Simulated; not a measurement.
**Single-point calculation, with input and output: CuB7 (charge −1)**

- system: CuB7, charge −1, multiplicity 2
- method: UKS PBE0-D4/def2-TZVPD

The geometry comes from this level: PBE-D4/def2-SVPD.

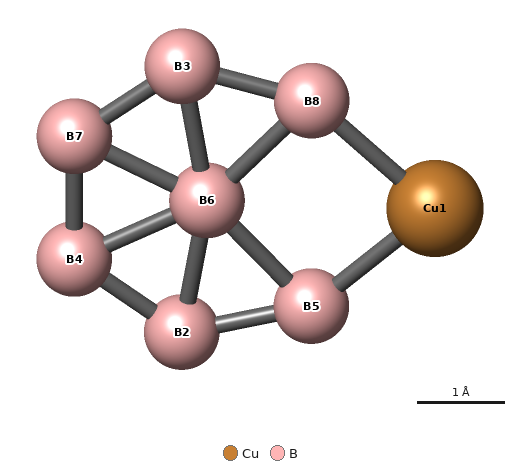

**Figure 1.** The input geometry (ball-and-stick view, seen at an oblique angle; atoms are numbered from 1 in the order of the input). Sticks mark near contacts. Bond lengths as drawn: B–B 1.55 to 1.82 Å and B–Cu 1.97 to 1.98 Å.

### Input file
```yaml
crystal:
  periodic: [false, false, false]
  atoms:
    - {symbol: Cu, position_ang: [-2.099281, 1.301468, -0.107436]}
    - {symbol: B, position_ang: [-0.521362, -1.728111, 0.048477]}
    - {symbol: B, position_ang: [1.315018, 1.236017, 0.020484]}
    - {symbol: B, position_ang: [1.033784, -1.588542, 0.043989]}
    - {symbol: B, position_ang: [-1.593924, -0.605409, -0.001110]}
    - {symbol: B, position_ang: [0.150465, -0.092638, 0.012237]}
    - {symbol: B, position_ang: [1.882827, -0.218661, 0.028018]}
    - {symbol: B, position_ang: [-0.167537, 1.695896, -0.044649]}
basis:
  gaussian: {orbitals: def2-TZVPD, initial_orbitals: start.molden}
total_charge: -1
magnetization: {spin_polarized: true, initial_magnetization: 1}
hamiltonian: {xc: pbe0, dispersion: d4}
scf: {omitted_lower_state_checks: [starts]}
output: {orbitals: {seedname: orbitals}}
```

Hardware: 4 threads of Arm Neoverse V2, 23 GiB of memory available, shared host.

Run as:
```bash
dft run in.yaml --threads 4 --pin off --events-out ev --progress --plain --max-ram 4787MiB
```

### The program's output
```
Functional definition: PBE0
  name "PBE0"
  cite "Adamo & Barone, J. Chem. Phys. 110, 6158 (1999) doi:10.1063/1.478522"
  cite "Perdew, Burke & Ernzerhof, Phys. Rev. Lett. 77, 3865 (1996) doi:10.1103/PhysRevLett.77.3865"
  parent pbe
  parameter a = 0.25
  parameter kappa = 0.804
  parameter beta = 0.06672455060314922
  exchange = (1 - a)*pbe_x(kappa = kappa, mu = beta*pi^2/3) + a*exact_x
  correlation = pbe_c(beta = beta)
these checks for a lower state are left out or cut short: starts
1703 factors; their error is unknown
mean field evaluation 1: about -49121.7009 eV, gradient 3.1e2 eV
mean field evaluation 2: about -49224.0379 eV, gradient 1.4e2 eV
mean field evaluation 4: about -49331.8366 eV, gradient 2.9e1 eV
mean field evaluation 8: about -49358.0065 eV, gradient 8.5e-1 eV
mean field evaluation 16: about -49358.1661 eV, gradient 1.2e-4 eV
mean field -49358.16611422 eV, -1813.8791485308 hartree, gradient 2.6e-5 eV, S^2 1.136306; 0 other end points of the search recorded, 0 dependent functions left out
reference -49358.16614913 eV, -1813.8791498138 hartree; 33, 32 occupied and 274, 275 virtual orbitals, 1703 factors
Total energy: -49358.47131012 eV, -1813.8903642735 hartree
Checks for a lower state left out: starts
```

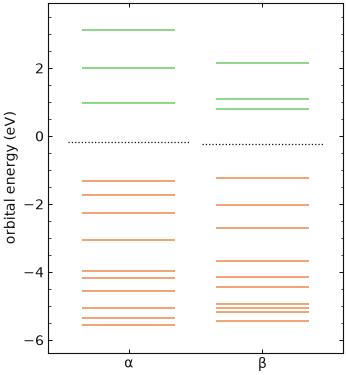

**Figure 2.** Orbital energies near the frontier for α and β spins; the dotted line parts filled from empty levels, and levels within 0.02 eV of each other stand side by side. α: highest filled −1.33 eV, lowest empty 0.97 eV, 2.30 eV apart; β: highest filled −1.23 eV, lowest empty 0.79 eV, 2.02 eV apart.

### Summary

- outcome: converged
- total energy: −49358.4713 eV
- mean-field energy: −49358.1661 eV
- dispersion energy: −0.3052 eV
- ⟨S²⟩: 1.136
- SCF solution under orbital rotations: stable
- HOMO (either spin): −1.23 eV
- LUMO (either spin): 0.79 eV
- wall time: 40 s (CPU time 2.6 min)
- peak memory: 1.1 GiB

### Notes

⟨S²⟩ is 1.14 against 0.75 for a pure state: the solution is spin-contaminated.
